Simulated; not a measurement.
# Mn₂SnS₄: which moments are parallel?

Mn₂SnS₄, monoclinic, space group P2/m (No. 10). Collinear spins, LDA+U. Red arrows stand for moments up, blue ones for moments down; the arrows' direction in space is only a way to draw them. Other atoms are drawn small. Thin lines mark a cell that repeats in the calculation.

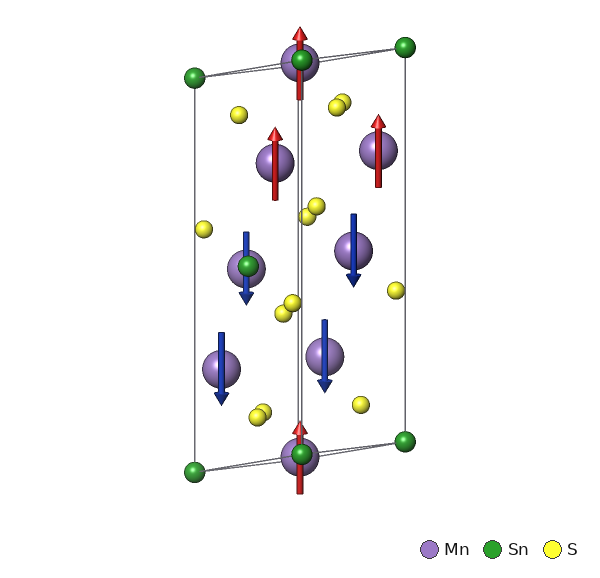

The Mn atoms carry 3.88 to 4.15 μB each, as the program attributes them to the atoms. Weaker moments, up to 0.14 μB on S, have no arrow. Counted once each, as many moments point up as down, so the order is antiferromagnetic; the picture shows some atoms more than once. Seen from any one Mn atom, of the 4 Mn at 3.59 Å, 2 are parallel and 2 antiparallel; both Mn at 3.63 Å are parallel; both Mn at 6.19 Å are antiparallel. Whether this order is the lowest in energy takes runs of other orders to tell.

Measured cost: 23 s on 4 threads of Arm Neoverse V2, shared host (SCF, LDA+U, spin-polarised, Mn2SnS4, 14 atoms, k-mesh 2×6×4, cutoff 420 eV).
